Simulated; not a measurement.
**V_O (0) in a 54-atom cell of SrO (Fm-3m)**

Aim: the structure, spin and electronic states of V_O in SrO (Fm-3m) with charge 0. The model is a cell of 54 host atoms with 1 O taken out.

Calculated with an electronic-structure code; plane-wave PAW DFT, r2SCAN; relaxation and single points of a defect supercell.

## Step 1: The starting structure

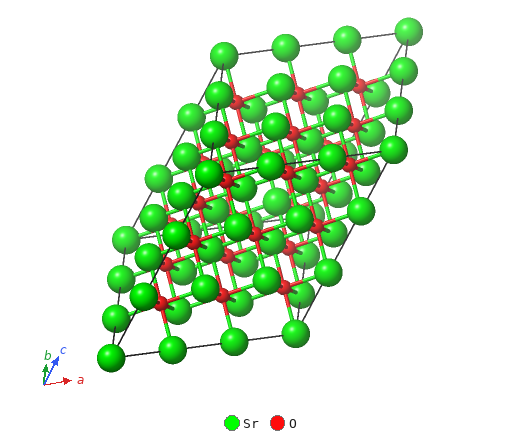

The starting structure, seen from a free direction (strontium green, oxygen red). Bonds to atoms that aren't drawn are left out. Some periodic images of atoms are drawn too.

The cell holds 53 atoms: 27 Sr and 26 O. Its edges and angles: a = 10.618 Å, b = 10.618 Å, c = 10.618 Å, α = 60.0°, β = 60.0°, γ = 60.0°. It derives from SrO (space group Fm-3m). Nearest the centre at fractional (0.667, 0.667, 0.333): Sr27 at 2.50 Å, Sr31 at 2.50 Å, Sr43 at 2.50 Å, Sr33 at 2.50 Å, Sr49 at 2.50 Å, Sr45 at 2.50 Å, O36 at 3.54 Å, O48 at 3.54 Å.

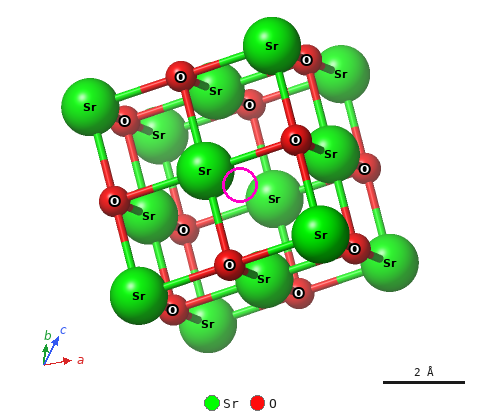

The atoms within 5 Å of the centre. A ring marks the centre wherever it is empty.

Structure file:

```xyz
53
Lattice="0.0000 7.5082 7.5082 7.5082 0.0000 7.5082 7.5082 7.5082 0.0000" Properties=species:S:1:pos:R:3 pbc="T T T"
Sr    2.5027    2.5027    2.5027
O     0.0000    0.0000    0.0000
Sr    5.0055    5.0055    2.5027
O     2.5027    2.5027    0.0000
Sr    7.5082    7.5082    2.5027
O     5.0055    5.0055    0.0000
Sr    5.0055    2.5027    5.0055
O     2.5027    0.0000    2.5027
Sr    7.5082    5.0055    5.0055
O     5.0055    2.5027    2.5027
Sr   10.0109    7.5082    5.0055
O     7.5082    5.0055    2.5027
Sr    7.5082    2.5027    7.5082
O     5.0055    0.0000    5.0055
Sr   10.0109    5.0055    7.5082
O     7.5082    2.5027    5.0055
Sr   12.5137    7.5082    7.5082
O    10.0109    5.0055    5.0055
Sr    2.5027    5.0055    5.0055
O     0.0000    2.5027    2.5027
Sr    5.0055    7.5082    5.0055
O     2.5027    5.0055    2.5027
Sr    7.5082   10.0109    5.0055
O     5.0055    7.5082    2.5027
Sr    5.0055    5.0055    7.5082
O     2.5027    2.5027    5.0055
Sr    7.5082    7.5082    7.5082
O     5.0055    5.0055    5.0055
Sr   10.0109   10.0109    7.5082
O     7.5082    7.5082    5.0055
Sr    7.5082    5.0055   10.0109
O     5.0055    2.5027    7.5082
Sr   10.0109    7.5082   10.0109
O     7.5082    5.0055    7.5082
Sr   12.5137   10.0109   10.0109
O    10.0109    7.5082    7.5082
Sr    2.5027    7.5082    7.5082
O     0.0000    5.0055    5.0055
Sr    5.0055   10.0109    7.5082
O     2.5027    7.5082    5.0055
Sr    7.5082   12.5137    7.5082
O     5.0055   10.0109    5.0055
Sr    5.0055    7.5082   10.0109
O     2.5027    5.0055    7.5082
Sr    7.5082   10.0109   10.0109
O     5.0055    7.5082    7.5082
Sr   10.0109   12.5137   10.0109
O     7.5082   10.0109    7.5082
Sr    7.5082    7.5082   12.5137
O     5.0055    5.0055   10.0109
Sr   10.0109   10.0109   12.5137
Sr   12.5137   12.5137   12.5137
O    10.0109   10.0109   10.0109
```

The host's dielectric constants go in as inputs: 3.86 for the electrons alone, 21.43 with the ions, computed on the host (DFPT, PBEsol, on the r2SCAN cell), and a cell off the functional's own equilibrium shifts the ionic part.

The relaxed host is scaled by −3.0 % along all axes; the dielectric constants are those of the unstrained host.

The cell's shortest repeat is 10.6 Å.

The run is spin-polarised, with the moment locked to 2 μB.

## Step 2: Geometry, r2SCAN

Each atom starts 0.05 Å or so off its site in a random direction: a symmetric start keeps its symmetry, and would miss off-centre moves and Jahn–Teller distortions. Forces are taken at one point at (¼, ¼, ¼). The moment is locked at 2 μB to get this spin state; other moments, where tried, are runs of their own.

File q0_M2.relax/input.yaml:

```yaml
crystal:
  lattice:
    - [0.0, 2.5027319, 2.5027319]
    - [2.5027319, 0.0, 2.5027319]
    - [2.5027319, 2.5027319, 0.0]
  atoms:
    - { symbol: Sr, position: [0.5, 0.5, 0.5] }
    - { symbol: O, position: [0.0, 0.0, 0.0] }
  supercell: [3, 3, 3]
  defects: [{ vacancy: 51 }]
basis:
  ecutwfc: 500
  xc_grid: 2
hamiltonian:
  xc: r2scan
  pseudopotentials: { kind: paw, paw: { folder: soft_1 } }
kpoints:
  mp_grid: { grid: [1, 1, 1], shift: [0.25, 0.25, 0.25] }
magnetization:
  spin_polarized: true
  initial_magnetization: 2
  spin_locking: { lock_magnetization: hard }
scf:
  occupations: { method: fixed }
  max_iter: 60
output:
  forces: true
  charged_corrections: { epsilon: 3.86, static_epsilon: 21.43 }
relax:
  f_tol: 0.02
  max_steps: 80
  random_displacement: { amplitude: 0.05, seed: 1549 }
checkpoint:
  write: "../q0_M2.relax.run"
  compress: false
  write_wavefunctions: true
  write_every: 100000
```

Command:

```sh
> dft run input.yaml --threads 4 --pin off --max-ram 15073MiB --backend cpu --events-out ev --progress --plain --runs-dir out
```

Numbers of over 12 decimals in the logs are rounded to 6 here.

The log of the run:

```text
[... repeated set-up lines and file paths are left out, and long positions are rounded to six places ...]
Warning: This run holds its total moment fixed (magnetization.spin_locking.lock_magnetization: hard) and mixes its density by anderson or broyden (scf.mixing.algorithm, typed or taken by auto). [...]
Engine: dft, aarch64-unknown-linux-gnu
Pseudopotentials: kind: paw
Pseudopotential: Sr, paw, valence charge 10, recommended cutoff 500 eV (meta_gga), soft_1/Sr.paw
Pseudopotential: O, paw, valence charge 6, recommended cutoff 500 eV (meta_gga), soft_1/O.paw
Functional definition: r2SCAN
  parameter k0 = 0.174
  parameter k1 = 0.065
  parameter a1 = 4.9479
  exchange = r2scan_x(k0 = k0, k1 = k1, a1 = a1)
  correlation = r2scan_c
Crystal: 53 atoms, lattice volume = 846.519 Å³
Basis set: ecut = 500 eV, 21595 PW (Γ), exchange–correlation on 160×160×160 points (8 copies of the dense FFT grid, shifted against one another)
Bands: 267, of which v1, the nominal top of the filled ones, is band 213 counted from 1 (212 counted from 0)
Symmetry: 1 space group operations
k-points: 1
Non-local potential: Sr, projectors of the file, l = 0: 3, l = 1: 2, l = 2: 2
Non-local potential: O, projectors of the file, l = 0: 2, l = 1: 2, l = 2: 1
PAW form: soft (Blöchl's): semilocal exchange-correlation on the pseudo side does not see the compensation charge
PAW frozen core: Sr, regenerated for the run's functional (the file was generated under x = pbe(κ = 0.804, μ = 0.219515), c = pbe(β = 0.066725))
PAW frozen core: O, regenerated for the run's functional (the file was generated under x = pbe(κ = 0.804, μ = 0.219515), c = pbe(β = 0.066725))
PAW one-centre angular grid: Sr, 302 points (default); XC on 160 Gauss nodes
PAW one-centre angular grid: O, 302 points (default); XC on 160 Gauss nodes
Initial density: superposition of atomic densities (chi_scale 0.1, normalization cell, long waves kept (reshape's long-wave potential 0.32 eV rms))
Starting moments: Σ|m| = 2 μB on 53 of 53 sites
Initial wavefunctions: pseudopotential atomic-orbital guess
Functional: x = r2scan, c = r2scan; τ floored in thin density (d = 2e-4 eV/Å³)
SCF iter   1: F=—  HF=-110852.240187 eV  |F-HF|=—  |Δ(HF+E_count)|=         —  Δρ=3.71e-2 (↑3.71e-2 ↓3.64e-2)  dr2=3.89e1  dr2_τ=5.16e-1  dr2_m=7.90e-2  M=2.000 μB ∫|m|=2.022 μB  β_m=1.20  ethr=3.10e-3  ⟨swp⟩=13.0  Hψ=2658  notcnv=0  defer=102
preconditioner: auto → Resta (q_TF=auto, 2.433 Å⁻¹)  ε∞=3.3  [insulator: Δε(μ)=0.090 eV  Ē_g=16.329 eV  n_scr=180 (ndim 8)  ℏωp=24.6 eV  f_vac=0.000  ε∞_Penn≈3.3]
spin=Collinear: Resta preconditioning applied to the charge; magnetization (m = ρ↑ − ρ↓) channel mixes plain (no charge-response kernel on spin).
SCF iter   2: F=—  HF=-110851.640739 eV  |F-HF|=—  |Δ(HF+E_count)|=   5.99e-1  Δρ=1.62e-2 (↑1.62e-2 ↓1.61e-2)  dr2=9.05e0  dr2_τ=1.56e-1  dr2_m=6.99e-3  M=2.000 μB ∫|m|=2.133 μB  β_m=1.20  ethr=3.10e-3  ⟨swp⟩=5.0  Hψ=1354  notcnv=0  defer=102  κ⁻¹=1.0e0(r=1)
SCF iter   3: F=—  HF=-110852.214891 eV  |F-HF|=—  |Δ(HF+E_count)|=   5.74e-1  Δρ=1.04e-2 (↑1.04e-2 ↓1.03e-2)  dr2=4.18e0  dr2_τ=4.39e-2  dr2_m=1.31e-3  M=2.000 μB ∫|m|=2.071 μB  β_m=1.20  ethr=2.12e-3  ⟨swp⟩=5.0  Hψ=555  notcnv=0  defer=102  κ⁻¹=3.6e-2(r=2)
SCF iter   4: F=—  HF=-110853.489762 eV  |F-HF|=—  |Δ(HF+E_count)|=    1.27e0  Δρ=3.68e-3 (↑3.65e-3 ↓3.68e-3)  dr2=4.52e-1  dr2_τ=4.80e-3  dr2_m=2.46e-3  M=2.000 μB ∫|m|=2.161 μB  β_m=1.20  ethr=9.82e-4  ⟨swp⟩=6.5  Hψ=903  notcnv=0  defer=102  κ⁻¹=9.5e-3(r=3)
SCF iter   5: F=—  HF=-110853.578710 eV  |F-HF|=—  |Δ(HF+E_count)|=   8.89e-2  Δρ=2.02e-3 (↑1.96e-3 ↓2.02e-3)  dr2=1.08e-1  dr2_τ=1.57e-3  dr2_m=2.97e-4  M=2.000 μB ∫|m|=2.126 μB  β_m=1.20  ethr=1.06e-4  ⟨swp⟩=3.5  Hψ=732  notcnv=0  defer=105  κ⁻¹=1.2e-3(r=4)
SCF iter   6: F=—  HF=-110853.601768 eV  |F-HF|=—  |Δ(HF+E_count)|=   2.31e-2  Δρ=8.60e-4 (↑8.60e-4 ↓8.28e-4)  dr2=1.88e-2  dr2_τ=3.03e-4  dr2_m=3.24e-4  M=2.000 μB ∫|m|=2.085 μB  β_m=1.20  ethr=2.54e-5  ⟨swp⟩=5.5  Hψ=1160  notcnv=0  defer=104  κ⁻¹=3.8e-4(r=5)
SCF iter   7: F=—  HF=-110853.607915 eV  |F-HF|=—  |Δ(HF+E_count)|=   6.15e-3  Δρ=3.09e-4 (↑2.94e-4 ↓3.09e-4)  dr2=2.33e-3  dr2_τ=4.77e-5  dr2_m=1.19e-4  M=2.000 μB ∫|m|=2.092 μB  β_m=1.20  ethr=4.40e-6  ⟨swp⟩=4.5  Hψ=788  notcnv=0  defer=104  κ⁻¹=1.8e-4(r=6)
SCF iter   8: F=—  HF=-110853.611080 eV  |F-HF|=—  |Δ(HF+E_count)|=   3.16e-3  Δρ=2.14e-4 (↑2.14e-4 ↓1.94e-4)  dr2=1.85e-3  dr2_τ=1.88e-5  dr2_m=1.84e-5  M=2.000 μB ∫|m|=2.094 μB  β_m=1.20  ethr=5.47e-7  ⟨swp⟩=3.0  Hψ=933  notcnv=0  defer=104  κ⁻¹=1.4e-5(r=7)
SCF iter   9: F=—  HF=-110853.611144 eV  |F-HF|=—  |Δ(HF+E_count)|=   6.46e-5  Δρ=1.47e-4 (↑1.47e-4 ↓1.38e-4)  dr2=7.66e-4  dr2_τ=9.84e-6  dr2_m=6.13e-6  M=2.000 μB ∫|m|=2.090 μB  β_m=1.20  ethr=4.34e-7  ⟨swp⟩=3.5  Hψ=764  notcnv=0  defer=104  κ⁻¹=7.1e-6(r=8)
SCF iter  10: F=—  HF=-110853.611317 eV  |F-HF|=—  |Δ(HF+E_count)|=   1.73e-4  Δρ=5.77e-5 (↑5.77e-5 ↓4.91e-5)  dr2=1.09e-4  dr2_τ=1.61e-6  dr2_m=4.83e-6  M=2.000 μB ∫|m|=2.091 μB  β_m=1.20  ethr=1.80e-7  ⟨swp⟩=4.0  Hψ=877  notcnv=0  defer=104  κ⁻¹=7.2e-6(r=8)
SCF iter  11: F=—  HF=-110853.611344 eV  |F-HF|=—  |Δ(HF+E_count)|=   2.72e-5  Δρ=4.14e-5 (↑4.14e-5 ↓3.20e-5)  dr2=5.78e-5  dr2_τ=6.24e-7  dr2_m=1.45e-6  M=2.000 μB ∫|m|=2.092 μB  β_m=1.20  ethr=2.55e-8  ⟨swp⟩=3.0  Hψ=761  notcnv=0  defer=104  κ⁻¹=2.9e-6(r=8)
SCF iter  12: F=—  HF=-110853.611351 eV  |F-HF|=—  |Δ(HF+E_count)|=   6.37e-6  Δρ=2.11e-5 (↑2.11e-5 ↓2.00e-5)  dr2=9.75e-6  dr2_τ=1.93e-7  dr2_m=1.18e-7  M=2.000 μB ∫|m|=2.091 μB  β_m=1.20  ethr=2.35e-9  ⟨swp⟩=4.0  Hψ=2074  notcnv=0  κ⁻¹=8.0e-6(r=8)
SCF iter  13: F=-110853.611354 eV  HF=-110853.611354 eV  |F-HF|=4.35e-9  |Δ(HF+E_count)|=   3.58e-6  Δρ=8.86e-6 (↑8.86e-6 ↓8.78e-6)  dr2=2.17e-6  dr2_τ=3.52e-8  dr2_m=2.39e-8  M=2.000 μB ∫|m|=2.091 μB  ethr=2.29e-9  ⟨swp⟩=5.5  Hψ=1534  notcnv=0
SCF 1 converged in 13 iterations: F = -110853.611354 eV  dr2 = 2.17e-6
  greatest PAW one-centre occupation: 0.989 electrons in one spin orbital (limit 2), on the Sr atom at site 26 (counted from 0), in its partial waves of l = 0
relax step   1: F+E_penalty+E_count = -110853.61135434 eV  Δ(F+E_penalty+E_count) = +0.000e0 eV  max|allowed force component| = 1.305e0 eV/Å  Δτ_max = 0.0000 Å  (13 SCF iters, dr2 threshold 1.00e-5 eV, accepted)
[... the SCF cycles and remarks between the steps are left out from here to the last step ...]
relax step   2: F+E_penalty+E_count = -110854.14804216 eV  Δ(F+E_penalty+E_count) = -5.367e-1 eV  max|allowed force component| = 1.282e0 eV/Å  Δτ_max = 0.1948 Å  (21 SCF iters, dr2 threshold 1.00e-4 eV, accepted)
[...]
SCF iter   3: F=—  HF=-110854.497031 eV  |F-HF|=—  |Δ(HF+E_count)|=   6.06e-4  Δρ=2.15e-4 (↑2.15e-4 ↓2.10e-4)  dr2=1.40e-3  dr2_τ=1.35e-5  dr2_m=7.82e-7  M=2.000 μB ∫|m|=2.095 μB  β_m=1.20  ethr=9.00e-7  ⟨swp⟩=3.0  Hψ=759  notcnv=0  defer=102  κ⁻¹=3.1e-2(r=2)
SCF iter   4: F=—  HF=-110854.496893 eV  |F-HF|=—  |Δ(HF+E_count)|=   1.37e-4  Δρ=9.32e-5 (↑8.49e-5 ↓9.32e-5)  dr2=2.62e-4  dr2_τ=3.09e-6  dr2_m=9.03e-7  M=2.000 μB ∫|m|=2.095 μB  β_m=1.20  ethr=3.28e-7  ⟨swp⟩=2.0  Hψ=759  notcnv=0  defer=102  κ⁻¹=3.8e-3(r=3)
SCF iter   5: F=—  HF=-110854.496936 eV  |F-HF|=—  |Δ(HF+E_count)|=   4.26e-5  Δρ=3.85e-5 (↑3.44e-5 ↓3.85e-5)  dr2=4.80e-5  dr2_τ=4.63e-7  dr2_m=2.22e-7  M=2.000 μB ∫|m|=2.095 μB  β_m=1.20  ethr=6.14e-8  ⟨swp⟩=2.5  Hψ=731  notcnv=0  defer=102  κ⁻¹=4.3e-4(r=4)
SCF iter   6: F=—  HF=-110854.498983 eV  |F-HF|=—  |Δ(HF+E_count)|=   2.05e-3  Δρ=1.52e-5 (↑1.52e-5 ↓1.48e-5)  dr2=8.65e-6  dr2_τ=9.30e-8  dr2_m=9.88e-8  M=2.000 μB ∫|m|=2.095 μB  β_m=1.20  ethr=1.13e-8  ⟨swp⟩=2.0  Hψ=755  notcnv=0  defer=99  κ⁻¹=8.1e-5(r=5)
SCF iter   7: F=—  HF=-110854.498984 eV  |F-HF|=—  |Δ(HF+E_count)|=   1.69e-6  Δρ=6.83e-6 (↑6.29e-6 ↓6.83e-6)  dr2=1.15e-6  dr2_τ=1.85e-8  dr2_m=7.20e-8  M=2.000 μB ∫|m|=2.095 μB  β_m=1.20  ethr=2.03e-9  ⟨swp⟩=3.0  Hψ=802  notcnv=0  defer=99  κ⁻¹=4.3e-5(r=6)
SCF iter   8: F=—  HF=-110854.498985 eV  |F-HF|=—  |Δ(HF+E_count)|=   4.19e-7  Δρ=4.36e-6 (↑4.36e-6 ↓4.25e-6)  dr2=4.01e-7  dr2_τ=6.67e-9  dr2_m=8.99e-9  M=2.000 μB ∫|m|=2.095 μB  β_m=1.20  ethr=2.70e-10  ⟨swp⟩=2.0  Hψ=861  notcnv=0  defer=99  κ⁻¹=5.4e-6(r=7)
SCF iter   9: F=—  HF=-110854.498985 eV  |F-HF|=—  |Δ(HF+E_count)|=   1.27e-7  Δρ=3.00e-6 (↑3.00e-6 ↓2.83e-6)  dr2=1.48e-7  dr2_τ=2.90e-9  dr2_m=4.01e-9  M=2.000 μB ∫|m|=2.095 μB  β_m=1.20  ethr=9.42e-11  ⟨swp⟩=2.0  Hψ=750  notcnv=0  defer=99  κ⁻¹=2.2e-6(r=8)
SCF iter  10: F=—  HF=-110854.498985 eV  |F-HF|=—  |Δ(HF+E_count)|=   4.95e-8  Δρ=1.38e-6 (↑1.38e-6 ↓1.34e-6)  dr2=3.63e-8  dr2_τ=7.37e-10  dr2_m=6.77e-10  M=2.000 μB ∫|m|=2.095 μB  β_m=1.20  ethr=2.35e-11  ⟨swp⟩=4.5  Hψ=1635  notcnv=0  κ⁻¹=8.0e-6(r=8)
SCF iter  11: F=-110854.498985 eV  HF=-110854.498985 eV  |F-HF|=6.11e-10  |Δ(HF+E_count)|=   3.89e-9  Δρ=8.29e-7 (↑8.29e-7 ↓7.38e-7)  dr2=1.47e-8  dr2_τ=2.46e-10  dr2_m=1.61e-10  M=2.000 μB ∫|m|=2.095 μB  ethr=8.51e-12  ⟨swp⟩=3.0  Hψ=1270  notcnv=0
SCF 4 converged in 11 iterations: F = -110854.498985 eV  dr2 = 1.47e-8
relax step   4: F+E_penalty+E_count = -110854.49898479 eV  Δ(F+E_penalty+E_count) = -8.747e-3 eV  max|allowed force component| = 1.975e-2 eV/Å  Δτ_max = 0.0146 Å  (11 SCF iters, accepted)
NSCF: frozen V_eff on 1 k-points
the band table was solved once a step of the walk had ended and its energy, with any forces and stress, was formed, with the checks that follow a solve (2788 applications of the Hamiltonian). They found nothing against the state; [...]
iter 1 solved again at ethr=3.46e-12 eV; its pass at ethr=3.10e-3 eV (dr2=1.48e-8 eV) is discarded
SCF iter   1: F=—  HF=-110854.498985 eV  |F-HF|=—  |Δ(HF+E_count)|=         —  Δρ=8.28e-7 (↑8.28e-7 ↓7.36e-7)  dr2=1.46e-8  dr2_τ=2.45e-10  dr2_m=1.62e-10  M=2.000 μB ∫|m|=2.095 μB  β_m=1.20  ethr=3.46e-12  ⟨swp⟩=2.0  Hψ=1694  notcnv=0
SCF iter   2: F=-110854.498985 eV  HF=-110854.498985 eV  |F-HF|=1.24e-9  |Δ(HF+E_count)|=  9.17e-10  Δρ=6.01e-7 (↑6.01e-7 ↓5.72e-7)  dr2=9.31e-9  dr2_τ=1.25e-10  dr2_m=1.66e-11  M=2.000 μB ∫|m|=2.095 μB  ethr=3.44e-12  ⟨swp⟩=2.5  Hψ=969  notcnv=0
SCF 5 converged in 2 iterations: F = -110854.498985 eV  dr2 = 9.31e-9
NSCF: frozen V_eff on 1 k-points
the band table was solved once a step of the walk had ended and its energy, with any forces and stress, was formed, with the checks that follow a solve (1897 applications of the Hamiltonian). They found nothing against the state; [...]
SCF converged after 2 iterations
Stability not checked: this state was not tested for a lower state beside it, because the mixer in use, unlike msr1, does not test its closes by its own steps (another_mixer; see scf.mixing.algorithm and scf.lower_state_search)
Magnetization: 2.0000 μB (214.0000 up, 212.0000 down)
Absolute magnetization: 2.0911 μB (∫|ρ↑−ρ↓|, with the PAW one-centre terms)
Spin contamination: 0.0015 ħ² per cell (⟨S²⟩ above its minimum at these occupations)
Per-site moments (μB) at R_I (Å): [(0.00967222, 1.028417), (0.0041259, 0.998644), (0.00947538, 1.029252), [... 50 left out ...]
Free energy (F): -110854.498985 eV
Harris-Foulkes:  -110854.498985 eV  (|F-HF|=1.24e-9)
Internal energy: -110854.498985 eV  (E = F + TS)
E sigma→0 (E₀):  -110854.498985 eV
Fermi energy:    12.406174 (↑ 12.658045, ↓ 8.410906) eV
--- Per-component energies (eV) ---
  E_band       = -1451.369441
  E_kinetic    = 10884.025981
  E_local      = -22976.953302  (includes V_loc(G=0)·N_el)
  E_nonlocal   = 7634.634603
  E_hartree    = 6157.029097
  E_xc         = -6385.991159
  E_vxc        = -7381.911568  (∫ρ·V_xc dr)
  E_paw        = -77504.314616  (= ΣΔE_a)
  E_vpaw       = -2343.371869  (= ΣTr[D̂ρ^β])
  E_aug_tail   = 0.006687  (compensation charges beyond the density's cutoff)
  E_vtau       = 418.141766  (kinetic-family band-sum trace: ∫τ·v_τ [+ j·A + Jᵃ·Aᵃ] dr)
  E_ewald      = -28658.162830
  E_core_change = -4.773447  (= ΣΔE_core)
  E_smearing   = -0.000000  (= −TS)
  E_closure    = -0.000000  (closes the sum)
  Σ components = -110854.498985   (vs F -110854.498985, Δ=0.00e0)
--- Forces (eV/Å), atoms counted from 1 ---
  atom   1  Sr    -0.00301343    -0.00339040     0.00311564
  atom   2  O      0.00203188     0.00523171    -0.00287372
  [... 24 atoms left out ...]
  atom  27  Sr     0.01064394     0.01239142     0.00516578
  [... 3 atoms left out ...]
  atom  31  Sr     0.01266227     0.00453859     0.00492849
  [... 1 atom left out ...]
  atom  33  Sr    -0.00665315    -0.00254334    -0.00823021
  [... 2 atoms left out ...]
  atom  36  O      0.00888143    -0.00305915    -0.01298124
  [... 3 atoms left out ...]
  atom  40  O      0.00076474    -0.00197828     0.01281878
  [... 2 atoms left out ...]
  atom  43  Sr     0.01035433     0.01080443     0.00017694
  [... 1 atom left out ...]
  atom  45  Sr    -0.00299278    -0.01114407    -0.00948126
  [... 2 atoms left out ...]
  atom  48  O     -0.00678142     0.00879582    -0.00638748
  atom  49  Sr    -0.01173017    -0.01802909     0.01061767
  [... 3 atoms left out ...]
  atom  53  O      0.00588503     0.00851058     0.00040542
  max |Σ_I F_I| component: 6.51e-3 eV/Å
--- Band table (eV) ---
  k-point 0 ↑: bands = ["-24.6775", "-24.6222", "-24.6140", "-24.6106", [... 259 left out ...] "17.0887", "17.1901", "17.2374", "17.2381"]
  k-point 0 ↓: bands = ["-24.6349", "-24.5794", "-24.5700", "-24.5670", [... 259 left out ...] "17.1879", "17.2334", "17.2693", "17.2706"]
--- Relaxed structure (4 steps of the walk, 4 accepted, 0 SCFs on fresh bases) ---
  F+E_penalty+E_count = -110854.49898479 eV   max|allowed force component| = 1.975e-2 eV/Å
  atoms:
    - { symbol: Sr, position: [0.167521, 0.167375, 0.166034] }
    - { symbol: O, position: [-0.000381, -0.000434, 0.000248] }
    [... 24 atoms left out ...]
    - { symbol: Sr, position: [0.495588, 0.495506, 0.503669] }
    [... 3 atoms left out ...]
    - { symbol: Sr, position: [0.495590, 0.837866, 0.161302] }
    [... 1 atom left out ...]
    - { symbol: Sr, position: [0.496147, 0.838622, 0.504415] }
    [... 2 atoms left out ...]
    - { symbol: O, position: [0.336856, 0.667068, 0.663165] }
    [... 3 atoms left out ...]
    - { symbol: O, position: [0.666746, -0.001222, 0.332971] }
    [... 2 atoms left out ...]
    - { symbol: Sr, position: [0.838053, 0.495449, 0.161287] }
    [... 1 atom left out ...]
    - { symbol: Sr, position: [0.838732, 0.495915, 0.504567] }
    [... 2 atoms left out ...]
    - { symbol: O, position: [0.667003, 0.336679, 0.663353] }
    - { symbol: Sr, position: [0.838455, 0.838291, 0.162453] }
    [... 3 atoms left out ...]
    - { symbol: O, position: [0.666846, 0.666753, 0.664670] }
```

Run time: 3.5 min. Hardware: 4 threads of Arm Neoverse V2, shared host; peak memory 3.5 GiB.

[end of part 1 of 2]

[Logs are printed without paths, hosts, clocks, repeated set-up lines and the standing remarks that a program may print on its own settings, such as how far it seeks lower states.]

[Hosts, paths, dates, database ids (printed as entryN), source tags and the programs' standing remarks are cut or masked in the printed files.]

[A defect's name tells the site on which it was built; relaxed atoms can leave that site.]

[For some hosts the program warned that the k-mesh of the response run may be too coarse for force constants and the static dielectric constant; such warnings are not shown here.]
